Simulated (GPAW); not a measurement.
# Band structure of Si

Si (space group P6₃/mmc, No. 194), with a = 3.831 Å and c = 6.333 Å. The bands below were taken from an LDA calculation by GPAW (a plane-wave cutoff of 450 eV). Dots are the computed points. Zero is the top of the valence band.

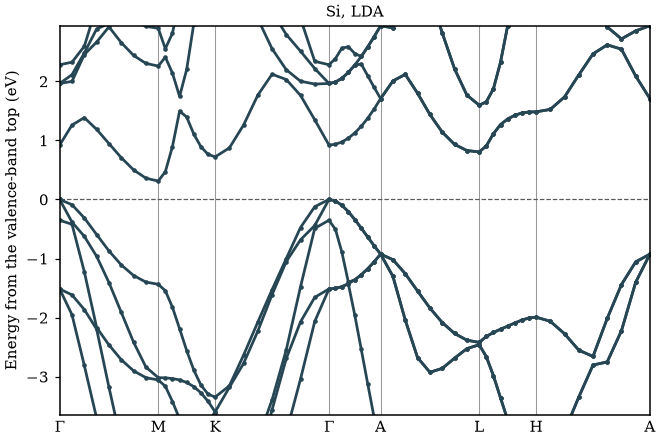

Along this path the valence-band top lies at Γ and the conduction-band bottom at M. That makes an indirect gap of 0.31 eV. Vertical transitions start at 0.92 eV, at Γ. LDA as a rule gives too small a gap, so the measured one is probably larger. Si normally takes another structure (Fd3̄m).

| point | highest filled (eV) | lowest empty (eV) | difference (eV) |
| --- | --- | --- | --- |
| Γ | 0.00 | 0.92 | 0.92 |
| M | −1.44 | 0.31 | 1.75 |
| K | −3.34 | 0.72 | 4.07 |
| A | −0.93 | 1.71 | 2.63 |
| L | −2.42 | 0.80 | 3.22 |
| H | −1.99 | 1.48 | 3.48 |

The underlying crystal structure is not the ambient form of Si, or its cell was measured under non-ambient conditions.

Measured cost of this study's runs, whether or not they are used above (GPAW, LDA, Si, 4 atoms, cutoff 450 eV), all on 4 MPI ranks of Arm Neoverse V2, shared host:

| run | k-mesh | wall time |
| --- | --- | --- |
| SCF | 6×6×4 | 4.9 s |
| bands | – | 7.5 s |

Each time is that of one step. Some steps read the files of earlier runs, which need not all be listed here.
